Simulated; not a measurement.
**RbFeF3: exchange against strain, a fit and a prediction**

How does one exchange coupling of RbFeF3 follow strain? One row of the series is withheld as a test of the fit.

Program: an electronic-structure code. Level of theory: PBEsol with U = 4.5 eV on Fe d; plane-wave spin-polarised DFT, collinear, PAW, exchange couplings from one run's states; PAW set soft_1. Results are calculated unless marked as measured.

## 1. The starting structure

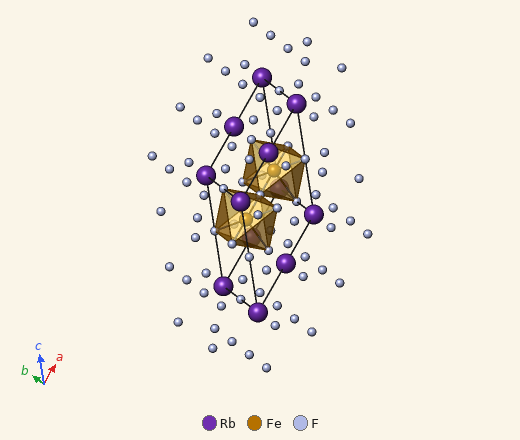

Start, viewed slightly off an axis; rubidium purple, iron orange, fluorine light blue. Some periodic images of atoms are drawn too.

## 2. The reference run

Contents of input.yaml:

```yaml
crystal:
  lattice:
    - [8.44139, 0.0, 0.0]
    - [4.220695, 4.220695, 0.0]
    - [4.220695, 0.0, 4.220695]
  atoms:
    - { symbol: Rb, position: [0.0, 0.0, 0.0] }
    - { symbol: Rb, position: [0.5, 0.0, 0.0] }
    - { symbol: Fe, position: [0.75, 0.5, 0.5], spin: 3.5 }
    - { symbol: Fe, position: [0.25, 0.5, 0.5], spin: -3.5 }
    - { symbol: F, position: [0.5, 0.5, 0.5] }
    - { symbol: F, position: [0.0, 0.5, 0.5] }
    - { symbol: F, position: [0.0, 0.0, 0.5] }
    - { symbol: F, position: [0.5, 0.0, 0.5] }
    - { symbol: F, position: [0.0, 0.5, 0.0] }
    - { symbol: F, position: [0.5, 0.5, 0.0] }
magnetization:
  spin_polarized: true
kpoints:
  mp_grid: { grid: [3, 6, 6] }
  band_path:
    path:
      - [0.0, 0.0, 0.0]
      - [0.0, 0.5, 0.0]
      - [0.25, 0.625, 0.25]
      - [0.75, 0.75, 0.375]
      - [0.0, 0.0, 0.0]
      - [0.5, 0.5, 0.5]
      - [0.5, 0.75, 0.25]
    npoints: 11
hamiltonian:
  xc: pbesol
  hubbard:
    sites: [{ species: Fe, l: d, u_eff: 4.5, starting_ns: occupation_matrices }]
    projectors: ortho-atomic
  pseudopotentials: { kind: paw, paw: { folder: soft_1 }, xc_functional: pbe }
scf:
  occupations: { method: fermi_dirac, width: 0.05 }
  lower_state_search: "off"
output:
  write_bands: true
  eigenstates:
    nscf_kmesh: { grid: [3, 6, 6] }
    top_band: c92
    exchange_couplings: { magnetic: [{ species: Fe }] }
checkpoint:
  read: ground.run
```

Started as:

```bash
$ dft run input.yaml --threads 4 --pin off --max-ram 8192MiB --backend cpu --events-out ev --progress --plain --runs-dir out
```

Numbers of over 12 decimals in the logs are rounded to 6 here.

What it wrote:

```text
[...]
k-point 0 ↑: bands = [... 42 lower, 3.3791, 3.8018, 4.1626, 5.5781, 9.1465, 9.6526, 9.7809, 10.4719, ... 10 higher]
  k-point 1 ↑: bands = [... 42 lower, 3.5080, 3.8183, 4.1598, 5.5679, 9.5835, 9.6791, 9.7867, 10.3919, ... 10 higher]
  k-point 2 ↑: bands = [... 42 lower, 3.6060, 3.6716, 4.1182, 5.5652, 9.6505, 9.8064, 10.0091, 10.9409, ... 10 higher]
  k-point 39 ↓: bands = [... 42 lower, 3.7351, 3.7780, 4.1096, 5.5686, 9.6236, 9.8081, 10.1650, 10.9333, ... 10 higher]
Occupation matrices written to <dir>
[key lines of the parts left out:]
SCF converged after 11 iterations
Magnetization: 0.0000 μB (46.0000 up, 46.0000 down)
Free energy (F): -20138.679857 eV
Fermi energy:    7.467746 eV
```

It took 5.1 min on 4 threads of Arm Neoverse V1, shared host; peak memory 1.9 GiB; 20 min of CPU time.

The state is antiferromagnetic, the couplings are taken by the formula for constrained moments, and E = −Σ J_ij e_i·e_j over ordered pairs of unit vectors. The series follows the Fe–Fe pairs at 4.22 Å that are the strongest in this run. The other runs scale the cell and the atoms with it by 1 + ε, without relaxing, and converge the same order anew.

## 3. The series

| strain ε (%) | J (meV) | mean-field temperature (K) | largest moment (μB) | cheapest rotation on the mesh | gap |
| --- | --- | --- | --- | --- | --- |
| -4 | -4.38 | 201 | 3.40 | not negative | open |
| -2 | -3.379 | 155 | 3.44 | not negative | open |
| -1 | -2.968 | 135 | 3.46 | not negative | open |
| 0 | -2.605 | 119 | 3.48 | not negative | open |
| +1 | -2.189 | 99.2 | 3.49 | not negative | open |
| +2 | ? | ? | ? | ? | ? |
| +4 | -1.438 | 64.5 | 3.55 | not negative | open |

The cheapest rotation is the lowest energy of a small turn of the moments; a negative one marks a state that is not the lowest by its couplings. Wanted: J at strain ε = +2 %.

## 4. The fit

J is a net of several terms, and no law is assured; as a first guess try a power of the distance, |J| ∝ d^(−n), a straight line of ln|J| against ln(1 + ε): ln|J| = a + b ln(1 + ε), with n = −b.

| x = ln(1 + ε) | y = ln\|J\| | x − x̄ | y − ȳ | fit |
| --- | --- | --- | --- | --- |
| -0.04082 | 1.477 | -0.0372 | 0.496 | 1.502 |
| -0.02020 | 1.218 | -0.0166 | 0.236 | 1.213 |
| -0.01005 | 1.088 | -0.00640 | 0.107 | 1.071 |
| 0 | 0.9574 | 0.00365 | -0.0237 | 0.9300 |
| 0.009950 | 0.7834 | 0.0136 | -0.198 | 0.7906 |
| 0.03922 | 0.3633 | 0.0429 | -0.618 | 0.3805 |

With x̄ = -0.003651 and ȳ = 0.9811, least squares gives b = Σ(x − x̄)(y − ȳ)/Σ(x − x̄)² = -14.01 and a = ȳ − b x̄ = 0.9300. At x = 0.01980 the line gives y = 0.6525, so J = -1.92 meV.

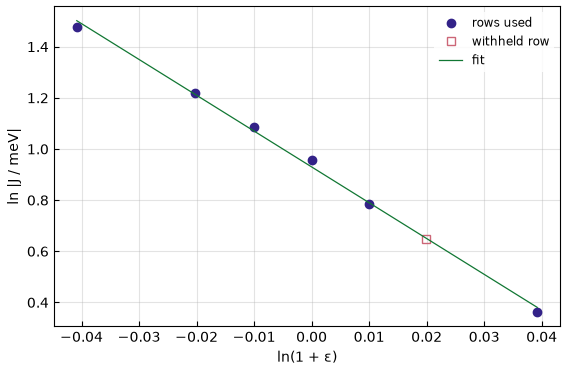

The straight-line fit, with the withheld run beside it.

## 5. Summary of results

```json
{"J predicted by the fit": "-1.92 meV", "J of the withheld run": "-1.91 meV", "mean-field temperature of the withheld run": "86.4 K", "largest moment of the withheld run": "3.51 μB", "its cheapest rotation and gap": "not negative, open"}
```

In words: The fit predicts -1.92 meV, and the withheld run gave -1.91 meV: a miss of under 1 %. The line holds the rows used within 3 % of J.

Caveats: Leaving out the upper third of the empty bands moves the rigid couplings by up to 4.7 % in these runs, a measure of how firm the rows are. Computed site moments are counted inside spheres whose size follows the cell. Atoms were strained with the cell and not relaxed. Temperatures are mean-field values for classical spins, which lie above the model's own transition. Against total energies, these couplings put the other orders at 9.9 meV («antiferro q=(0,1/2,1/2) +−», self-consistent 9.5), 20 meV («antiferro q=(0,0,1/2) +−», self-consistent 20) and 31 meV («ferro +», self-consistent 31) a magnetic atom above «antiferro q=(1/2,1/2,1/2) +−» (free energies at a smearing of 0.05 eV; pairs out to 10.3 Å, the last 1 Å of which moves the sums by up to 0.0077 meV; q in fractions of the reciprocal vectors of the smallest cell). The cell is a computed entry of a database, at its computed volume; whether it is the phase that this substance takes at low temperature was not checked, so the results belong to this structure alone. The program's own search for lower states was off in the run that this rests on.

[Logs and program files are shortened in this print: banners, set-up blocks, solver, clock and traceback lines can be left out without a mark of their own.]

[Logs are printed without paths, hosts, clocks, repeated set-up lines and the standing remarks that a program may print on its own settings, such as how far it seeks lower states.]

[Hosts, paths, dates, database ids (printed as entryN), source tags and the programs' standing remarks are cut or masked in the printed files.]

[Where a cell is said to come from a database of computed structures, the database is the Materials Project.]
